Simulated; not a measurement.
## MgF2 (P4_2/mnm):Ca_Mg, thermodynamic levels from a 72-atom cell

Charge states of Ca_Mg in MgF2 (P4_2/mnm), set against the band edges. Model: a cell of 72 host atoms with 1 Mg taken out and 1 Ca put in.

Main program and level: unnamed code; place-levels on PBEsol runs: charge-transition levels and formation energies with image-charge correction and potential alignment at the atomic sites; PAW set soft_1.

### 1. Set-up

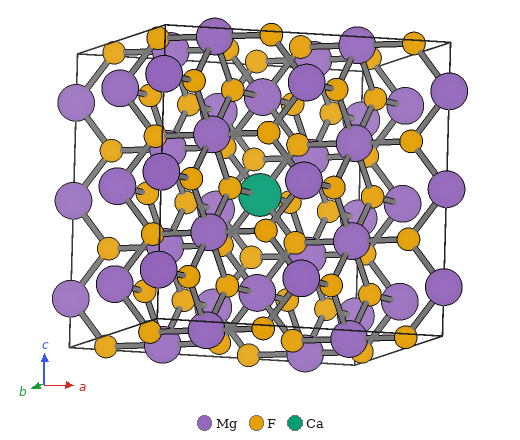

Start, viewed from a free direction; magnesium purple, fluorine orange, calcium teal. Some periodic images of atoms are drawn too.

The cell holds 72 atoms: 23 Mg, 48 F and 1 Ca. Its edges and angles: a = 9.279 Å, b = 9.279 Å, c = 9.191 Å, α = 90.0°, β = 90.0°, γ = 90.0°. It derives from MgF2 (space group P4_2/mnm). Nearest the centre at fractional (0.500, 0.500, 0.667): Ca68 at 0.00 Å, F15 at 1.99 Å, F71 at 1.99 Å, F28 at 2.00 Å, F54 at 2.00 Å, F34 at 2.00 Å, F48 at 2.00 Å, Mg62 at 3.06 Å.

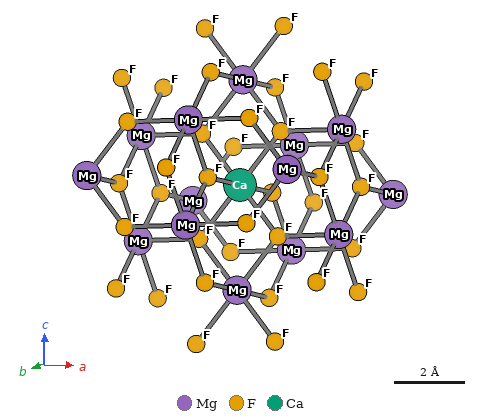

The atoms within 5 Å of the centre.

Structure file:

```xyz
72
Lattice="9.2787 0.0000 0.0000 0.0000 9.2787 0.0000 0.0000 0.0000 9.1909" Properties=species:S:1:pos:R:3 pbc="T T T"
Mg    2.3197    2.3197    1.5318
Mg    0.0000    0.0000    0.0000
F     3.2315    3.2315    0.0000
F     3.7276    0.9118    1.5318
F     1.4079    1.4079    0.0000
F     0.9118    3.7276    1.5318
Mg    2.3197    2.3197    4.5955
Mg    0.0000    0.0000    3.0636
F     3.2315    3.2315    3.0636
F     3.7276    0.9118    4.5955
F     1.4079    1.4079    3.0636
F     0.9118    3.7276    4.5955
Mg    2.3197    2.3197    7.6591
Mg    0.0000    0.0000    6.1273
F     3.2315    3.2315    6.1273
F     3.7276    0.9118    7.6591
F     1.4079    1.4079    6.1273
F     0.9118    3.7276    7.6591
Mg    2.3197    6.9591    1.5318
Mg    0.0000    4.6394    0.0000
F     3.2315    7.8709    0.0000
F     3.7276    5.5512    1.5318
F     1.4079    6.0472    0.0000
F     0.9118    8.3669    1.5318
Mg    2.3197    6.9591    4.5955
Mg    0.0000    4.6394    3.0636
F     3.2315    7.8709    3.0636
F     3.7276    5.5512    4.5955
F     1.4079    6.0472    3.0636
F     0.9118    8.3669    4.5955
Mg    2.3197    6.9591    7.6591
Mg    0.0000    4.6394    6.1273
F     3.2315    7.8709    6.1273
F     3.7276    5.5512    7.6591
F     1.4079    6.0472    6.1273
F     0.9118    8.3669    7.6591
Mg    6.9591    2.3197    1.5318
Mg    4.6394    0.0000    0.0000
F     7.8709    3.2315    0.0000
F     8.3669    0.9118    1.5318
F     6.0472    1.4079    0.0000
F     5.5512    3.7276    1.5318
Mg    6.9591    2.3197    4.5955
Mg    4.6394    0.0000    3.0636
F     7.8709    3.2315    3.0636
F     8.3669    0.9118    4.5955
F     6.0472    1.4079    3.0636
F     5.5512    3.7276    4.5955
Mg    6.9591    2.3197    7.6591
Mg    4.6394    0.0000    6.1273
F     7.8709    3.2315    6.1273
F     8.3669    0.9118    7.6591
F     6.0472    1.4079    6.1273
F     5.5512    3.7276    7.6591
Mg    6.9591    6.9591    1.5318
Mg    4.6394    4.6394    0.0000
F     7.8709    7.8709    0.0000
F     8.3669    5.5512    1.5318
F     6.0472    6.0472    0.0000
F     5.5512    8.3669    1.5318
Mg    6.9591    6.9591    4.5955
Mg    4.6394    4.6394    3.0636
F     7.8709    7.8709    3.0636
F     8.3669    5.5512    4.5955
F     6.0472    6.0472    3.0636
F     5.5512    8.3669    4.5955
Mg    6.9591    6.9591    7.6591
Ca    4.6394    4.6394    6.1273
F     7.8709    7.8709    6.1273
F     8.3669    5.5512    7.6591
F     6.0472    6.0472    6.1273
F     5.5512    8.3669    7.6591
```

Known beforehand: the electronic dielectric constant, (2.03, 2.03, 2.06), and the static one, (5.73, 5.73, 4.84), from a response run on this crystal (DFPT, PBEsol) at that run's own cell.

The cell's shortest repeat is 9.2 Å.

### 2. The runs of each charge state

A transition level is the Fermi level at which two charge states cost the same, so each charge needs its own total energy, at its own relaxed structure.

Random displacements of about 0.05 Å break the site symmetry at the start, so that the relaxation can reach a distorted minimum if there is one. Forces are taken at one point at (¼, ¼, ¼). The cell holds 1 electron more than the neutral one, with a uniform background that keeps it neutral on the whole. The electron count is odd, so at least one spin is unpaired; this run locks the moment at 1 μB.

The sampling was tested on the host first: at the k-points planned (1x1x1 shifted 0.25 0.25 0.25) its energy lies 0.000 eV an atom from the dense-mesh value, under the bound of 0.02 eV set for this test; that bounds the host's error, not the defect's.

One of the inputs; charge, spin and start change from state to state.

Input file qm1_M1.relax/input.yaml:

```yaml
crystal:
  lattice:
    - [4.63936861, 0.0, 0.0]
    - [0.0, 4.63936861, 0.0]
    - [0.0, 0.0, 3.06364118]
  atoms:
    - { symbol: Mg, position: [0.5, 0.5, 0.5] }
    - { symbol: Mg, position: [0.0, 0.0, 0.0] }
    - { symbol: F, position: [0.69653738, 0.69653738, 0.0] }
    - { symbol: F, position: [0.80346262, 0.19653738, 0.5] }
    - { symbol: F, position: [0.30346262, 0.30346262, 0.0] }
    - { symbol: F, position: [0.19653738, 0.80346262, 0.5] }
  supercell: [2, 2, 3]
  defects: [{ substitution: { at: 67, symbol: Ca } }]
total_charge: -1
basis:
  ecutwfc: 420
  xc_grid: 2
hamiltonian:
  xc: pbesol
  pseudopotentials: { kind: paw, paw: { folder: soft_1 }, xc_functional: pbe }
kpoints:
  mp_grid: { grid: [1, 1, 1], shift: [0.25, 0.25, 0.25] }
magnetization:
  spin_polarized: true
  initial_magnetization: 1
  spin_locking: { lock_magnetization: hard }
scf:
  occupations: { method: fixed }
  max_iter: 60
output:
  forces: true
  charged_corrections: { epsilon: [2.03, 2.03, 2.06], static_epsilon: [5.73, 5.73, 4.84] }
relax:
  f_tol: 0.02
  max_steps: 80
  random_displacement: { amplitude: 0.05, seed: 7694 }
checkpoint:
  write: "../qm1_M1.relax.run"
  compress: false
  write_wavefunctions: true
  write_every: 100000
```

Command:

```console
$ dft run input.yaml --threads 4 --pin off --max-ram 7536MiB --backend cpu --events-out ev --progress --plain --runs-dir out
```

Defect states can disperse in a cell of this size, so the energy is taken again at a 2×2×2 shifted mesh, on the relaxed structure.

The run of this state that the levels use, under PBEsol:

Input file qm1_M1.point/input.yaml:

```yaml
crystal:
  checkpoint: "../qm1_M1.relax.run"
  host: checkpoint
total_charge: -1
basis:
  ecutwfc: 420
  xc_grid: 2
hamiltonian:
  xc: pbesol
  pseudopotentials: { kind: paw, paw: { folder: soft_1 }, xc_functional: pbe }
kpoints:
  mp_grid: { grid: [2, 2, 2], shift: [0.5, 0.5, 0.5] }
magnetization:
  spin_polarized: true
  initial_magnetization: 1
  spin_locking: { lock_magnetization: hard }
scf:
  occupations: { method: fermi_dirac, width: 0.01 }
  max_iter: 60
output:
  forces: true
  eigenvalues: true
  charged_corrections:
    epsilon: [2.03, 2.03, 2.06]
    static_epsilon: [5.73, 5.73, 4.84]
    defect_position: [0.5, 0.5, 0.666667]
  eigenstates: { localisation: true }
  populations: true
  efg: {}
  band_densities: [{ bands: [v1, v1] }, { bands: [c1, c1] }]
  write_density: true
  write_potential: true
  volumetric_format: npy
  elf: true
checkpoint:
  read: "../qm1_M1.relax.run"
  write: "../qm1_M1.point.run"
  compress: false
  write_wavefunctions: false
  write_every: 100000
```

Relaxations under PBEsol at one point at (¼, ¼, ¼); times on 4 threads of Arm Neoverse V1, shared host:

```tsv
charge	moment (μB)	occupations	outcome	steps	largest displacement against the far atoms (Å)	time
−1	1	fixed	converged	4	0.20	2.2 min
0	0	fixed	converged	5	0.20	75 s
+1	1	fixed	converged	5	0.20	3.3 min
```

Single points under PBEsol at a 2×2×2 shifted mesh; times on 4 threads of Arm Neoverse V1, shared host:

```tsv
charge	moment (μB)	occupations	outcome	time
−1	1	fermi-dirac	converged	3.3 min
0	0	fermi-dirac	converged	98 s
+1	1	fermi-dirac	converged	3.9 min
```

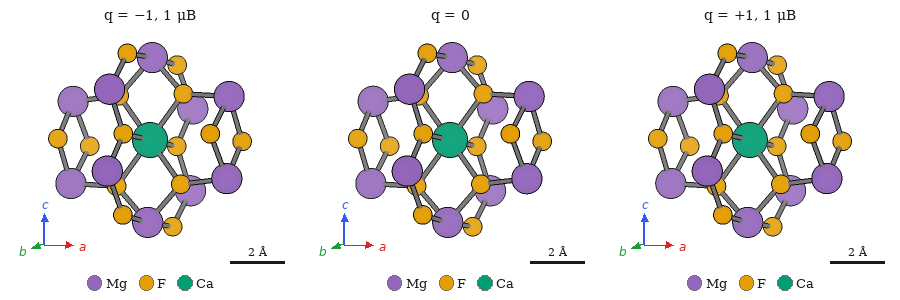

The structures near the centre after relaxation with PBEsol, by charge.

Distances (Å) from Ca68 to the nearest atoms after relaxation with PBEsol:

```tsv
charge	moment (μB)	1.	2.	3.	4.	5.	6.
−1	1	F 2.15	F 2.15	F 2.19	F 2.19	F 2.19	F 2.19
0	0	F 2.15	F 2.15	F 2.19	F 2.19	F 2.19	F 2.19
+1	1	F 2.15	F 2.15	F 2.20	F 2.20	F 2.20	F 2.20
```

### 3. Levels against the band edges, PBEsol

A charged cell interacts with its images and the background, and its potential has another zero than the host's. place-levels removes the first by a point-charge model, screened by the static dielectric constant since the ions have relaxed around the charge, and the second by comparing potentials at atoms far from the defect.

The host is a run of the defect-free crystal in the same cutoffs, grids and k-points, so that basis and sampling errors cancel in part in the differences. Its band edges come from a run of the primitive cell that searches the zone for them. The host is run in a cell of 18 atoms on a matching mesh. Chemical potentials are energies per atom of Mg (hcp) and Ca (fcc), run with the same functional and cutoff.

Input file levels.point.yaml:

```yaml
host:
  run: host.point.run
  levels_from: { run: edges.point.run }
states: [qm1_M1.point.run, q0.point.run, qp1_M1.point.run]
geometry_from:
  qm1_M1.point.run: qm1_M1.relax.run
  q0.point.run: q0.relax.run
  qp1_M1.point.run: qp1_M1.relax.run
  host.point.run: host.relax.run
chemical_potentials:
  Mg:
    energy: -1912.054729
    dataset: "<sha256 of the dataset>"
  Ca:
    energy: -1793.732186
    dataset: <sha256 of the dataset>
epsilon: [2.03, 2.03, 2.06]
static_epsilon: [5.73, 5.73, 4.84]
vertical:
  - { from: qm1_M1.point.run, to: qm1_M1.point_neutral.run }
  - { from: qp1_M1.point.run, to: qp1_M1.point_neutral.run }
```

Command:

```console
$ dft place-levels levels.point.yaml -- --threads 4 --pin off --max-ram 7536MiB
```

Numbers of over 12 decimals in the logs are rounded to 6 here.

Output:

```text
[... repeated set-up lines and file paths are left out, and long positions are rounded to six places ...]
(+1/0) 0.000 eV above the valence edge (-0.315 eV without the band-filling correction), 6.887 eV under the conduction edge
(0/-1) 6.935 eV above the valence edge (+7.758 eV without the band-filling correction), in the conduction band
formation energy of charge +1: -0.615 eV with the Fermi level at the valence edge
formation energy of charge 0: -0.615 eV with the Fermi level at the valence edge
formation energy of charge -1: +6.320 eV with the Fermi level at the valence edge
vertical -1 to 0: no energy, since no alignment is typed
  the change from vertical[0].from (qm1_M1.point.run) to vertical[0].to (qm1_M1.point_neutral.run): by its potential at epsilon [2.03, 2.03, 2.06] it stands at 0.995 0.001 0.666, with an rms radius of about 6.7 Å (3.9 3.9 3.7 Å across the planes of the cell's [...]
vertical +1 to 0: no energy, since no alignment is typed
  the change from vertical[1].from (qp1_M1.point.run) to vertical[1].to (qp1_M1.point_neutral.run): by its potential at epsilon [2.03, 2.03, 2.06] it stands at 0.502 0.510 0.167, with an rms radius of about 6.6 Å (4.2 4.1 3.0 Å across the planes of the cell's [...]
  edges by pbesol of host.levels_from (edges.point.run), its mesh sampled to repeats of 27.57 Å (the valence edge +0.099 eV and the conduction edge -0.585 eV from those of the host's own run), gap 6.887 eV; the host is sampled to repeats of 26.12 Å
  the defect's cells are sampled to repeats of 26.12 Å, like sampling
  charge +1: -84314.9539 eV with its correction of +0.340 eV, at epsilon [5.73, 5.73, 4.84], aligned at sites: -0.0674 eV, mean over 37 atomic sites at or beyond 4.60 Å from the defect at [0.5000, 0.5000, 0.6667], with -0.009209 for the charge's moments and [...]
  charge 0: +0.000 eV for its dipole among its images, +0.000 omitted
  charge -1: -84303.1012 eV with its correction of +0.130 eV, at epsilon [5.73, 5.73, 4.84], aligned at sites: +0.2770 eV, mean over 37 atomic sites at or beyond 4.60 Å from the defect at [0.5000, 0.5000, 0.6667], with +0.000000 for the charge's moments and [...]
  of states[2] (qp1_M1.point.run): it parts from the run at its places by a charge that spreads by about 4.2 Å along one vector (1.6 Å or more is wide), by its potential at epsilon [2.03, 2.03, 2.06], taken for that of held ions (one typed too small widens [...]
  of states[0] (qm1_M1.point.run): it parts from the run at its places by a charge that spreads by about 3.9 Å along one vector (1.6 Å or more is wide), by its potential at epsilon [2.03, 2.03, 2.06], taken for that of held ions (one typed too small widens [...]
  of vertical[0].from (qm1_M1.point.run): stability_check_not_made; [...]
  of vertical[1].from (qp1_M1.point.run): it parts from the run at its places by a charge that spreads by about 4.2 Å along one vector (1.6 Å or more is wide), by its potential at epsilon [2.03, 2.03, 2.06], taken for that of held ions (one typed too small [...]
```

Elapsed: 0.4 s, on 4 threads of Arm Neoverse V1, shared host.

Levels between the charges placed, in eV above the valence top:

```tsv
	gap (eV)	(+1/0)	(0/−1)
PBEsol	6.89	0.00	6.93
```

Corrections by state:

```tsv
charge	moment (μB)	image terms and alignment (eV)	band filling (eV)	ε used	over the lowest of its charge, as the program ranks them, band filling apart (eV)
+1	1.0	0.340	-0.315	principal values (4.84, 5.73, 5.73)	0.000
0	0.0	0.000	-	-	0.000
−1	1.0	0.130	-0.823	principal values (4.84, 5.73, 5.73)	0.000
```

The charged structures listed were also run neutral, and place-levels reads from each pair, by the potential or the spins, how wide the charge is by which they differ; that can be the carrier of either run.

```tsv
charge	rms radius (Å)	spread where it is widest against the cell (Å)	wide from (Å)	reading
+1	6.6	4.16	1.61	wide
−1	6.7	3.91	1.61	wide
```

The neutral runs of these pairs need not share the spin of the lowest neutral state, and very wide values only mean spread over the cell.

From the program's caveats on the states, each cut to its opening words:

- charge +1 (1 μB): it parts from the run at its places by a charge that spreads by about 4.2 Å along one vector (1.6 Å or more is wide), by its potential at epsilon [2.03, 2.03, [...]
- charge +1 (1 μB): a band-filling correction moves a carrier to the host's band edge, which changes its energy by -0.315 eV
- charge +1 (1 μB): its alignment with the host at atomic sites is doubtful: the mean over the far sites moves by +0.0763 eV from their farther parts to their nearer, more than [...]
- charge −1 (1 μB): it parts from the run at its places by a charge that spreads by about 3.9 Å along one vector (1.6 Å or more is wide), by its potential at epsilon [2.03, 2.03, [...]
- charge −1 (1 μB): a band-filling correction moves a carrier to the host's band edge, which changes its energy by -0.823 eV
- charge −1 (1 μB): flagged: stability check not made

The host's formation energy from the elements is -3.531 eV per atom; it sets how far the chemical potentials can move.

Formation energies (eV), F-rich (Δμ(F) = 0.00 eV, Δμ(Mg) = -10.59 eV, Δμ(Ca) = 0.00 eV):

```tsv
charge	Fermi level at the valence top	at the conduction bottom
+1	-11.21	-4.32
0	-11.21	-11.21
−1	-4.27	-11.16
```

Formation energies (eV), Mg-rich (Δμ(Mg) = 0.00 eV, Δμ(F) = -5.30 eV, Δμ(Ca) = 0.00 eV):

```tsv
charge	Fermi level at the valence top	at the conduction bottom
+1	-0.61	6.27
0	-0.61	-0.61
−1	6.32	-0.57
```

### 4. The same at the relaxations' own k-points

The relaxations' own energies give the levels at their sampling, for comparison.

Input file levels.relax_mesh.yaml:

```yaml
host:
  run: host.relax.run
  levels_from: { run: edges.relax.run }
states: [qm1_M1.relax.run, q0.relax.run, qp1_M1.relax.run]
chemical_potentials:
  Mg:
    energy: -1912.054729
    dataset: "<sha256 of the dataset>"
  Ca:
    energy: -1793.732186
    dataset: <sha256 of the dataset>
```

Command:

```console
$ dft place-levels levels.relax_mesh.yaml -- --threads 4 --pin off --max-ram 7536MiB
```

Output:

```text
[...]
formation energy of charge +1: -0.615 eV with the Fermi level at the valence edge
formation energy of charge 0: -0.615 eV with the Fermi level at the valence edge
formation energy of charge -1: +6.320 eV with the Fermi level at the valence edge
  edges by pbesol of host.levels_from (edges.relax.run), its mesh sampled to repeats of 27.57 Å (the valence edge +0.099 eV and the conduction edge -0.585 eV from those of the host's own run), gap 6.887 eV; the host is sampled to repeats of 13.06 Å
[... the lines on each state left out ...]
```

Run time: 0.14 s. Hardware: 4 threads.

Levels between neighbouring charges, in eV above the valence top:

```tsv
	gap (eV)	(+1/0)	(0/−1)
one point at (¼, ¼, ¼)	6.89	0.00	6.93
a 2×2×2 shifted mesh	6.89	0.00	6.93
```

Going from one point at (¼, ¼, ¼) to a 2×2×2 shifted mesh moves formation energies against the elements by up to 0.00 eV; band-filling terms, which differ between samplings, are in these energies.

### 5. What came out

```
gap of the host                                                          : 6.89 eV (PBEsol)
level (plus 1/0)                                                         : 0.00 eV above the valence top (-0.32 eV above the valence top without the band-filling term)
level (0/minus 1)                                                        : 6.93 eV above the valence top, past the conduction bottom (7.76 eV above the valence top without the band-filling term)
lowest of the charges placed, just above the valence top (0.02 eV)       : 0
lowest of the charges placed, just below the conduction bottom (0.02 eV) : 0
lowest formation energy at mid-gap of the charges run, F-rich            : -11.21 eV
lowest formation energy at mid-gap of the charges run, Mg-rich           : -0.61 eV
```

In words: Of the charges placed (−1, 0 and +1), 0 is the lowest from 0.02 eV above the valence top to 0.02 eV below the conduction bottom, a gap of 6.89 eV. States placed: +1 at 1 μB; 0 at 0 μB; −1 at 1 μB. Other spin states or structures, where not listed, weren't placed. The program finds carriers beyond a band edge of the host and adds a band-filling term at charge −1 (-0.82 eV) and +1 (-0.32 eV); steps to such a charge show no bound level, and a defect level inside a band would be read the same way. Ca is taken at its element; compounds, which aren't counted here, bound the chemical potentials and would shift these formation energies. The lowest formation energy (F-rich and Mg-rich) is negative across the gap, so the defect would form by itself: these chemical potentials lie beyond what competing compounds allow, or the host is unstable against it. Going from one point at (¼, ¼, ¼) to a 2×2×2 shifted mesh moves formation energies against the elements by up to 0.00 eV; band-filling terms, which differ between samplings, are in these energies. The program doubts the alignment of potentials for at least one state, a sign that the cell is small. Limits: PBEsol makes the gap too small and tends to spread out bound carriers; where a gas molecule sets a chemical potential or the host's formation energy, its binding is uncorrected.

[Logs are printed without paths, hosts, clocks, repeated set-up lines and the standing remarks that a program may print on its own settings, such as how far it seeks lower states.]

[Hosts, paths, dates, database ids (printed as entryN), source tags and the programs' standing remarks are cut or masked in the printed files.]

[Where a table of states has a column of steps, it counts the stored structures, which are thinned; the runs took as many ionic steps or more.]

[A defect's name tells the site on which it was built; relaxed atoms can leave that site.]

[For some hosts the program warned that the k-mesh of the response run may be too coarse for force constants and the static dielectric constant; such warnings are not shown here.]
